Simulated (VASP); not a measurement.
# Which axis? Three views of Fe₃Ge

Fe₃Ge in the hexagonal space group P6₃/mmc; a = 5.124 Å and c = 4.198 Å. Cell and atoms were relaxed with SCAN in VASP.

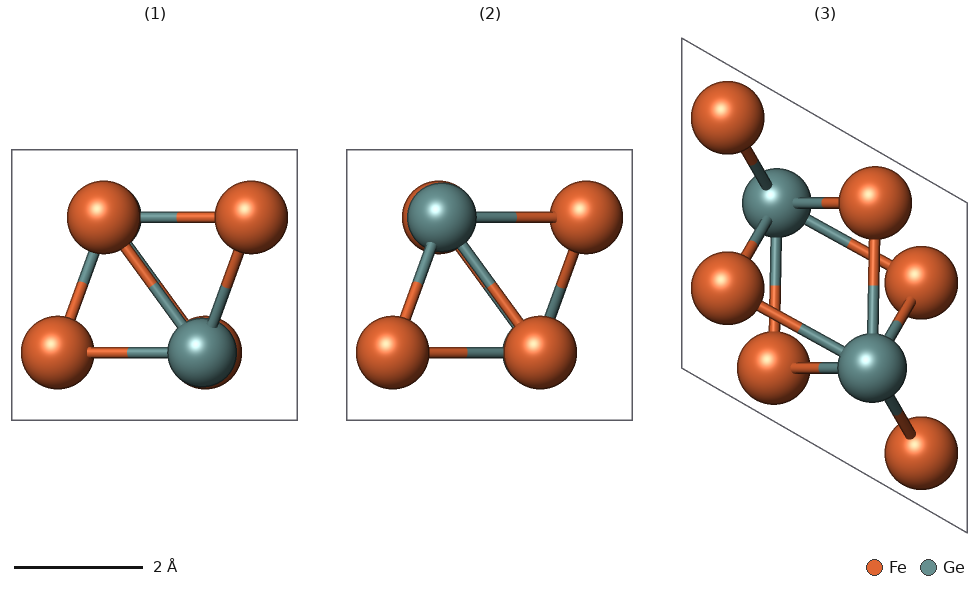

**Which panel looks down c?** Panel (3). Down c the outline of a hexagonal cell is a rhombus with angles of 60° and 120°, 5.12 Å on a side. The other two show rectangles of 4.44 by 4.20 Å, since a and b make an angle of 120° and so one of them is seen foreshortened.

Atoms that lie behind one another merge in such a view: the 8 balls drawn show at 4 places down a, 4 places down b and 8 places down c.

Cost of the run (VASP, cell relaxation, SCAN, spin-polarised, Fe3Ge, 8 atoms, k-mesh 5×5×5, cutoff 410 eV): 15 min of wall time on 4 MPI ranks of Intel Xeon Platinum 8259CL at 2.50GHz (Skylake/Cascade Lake), shared host.
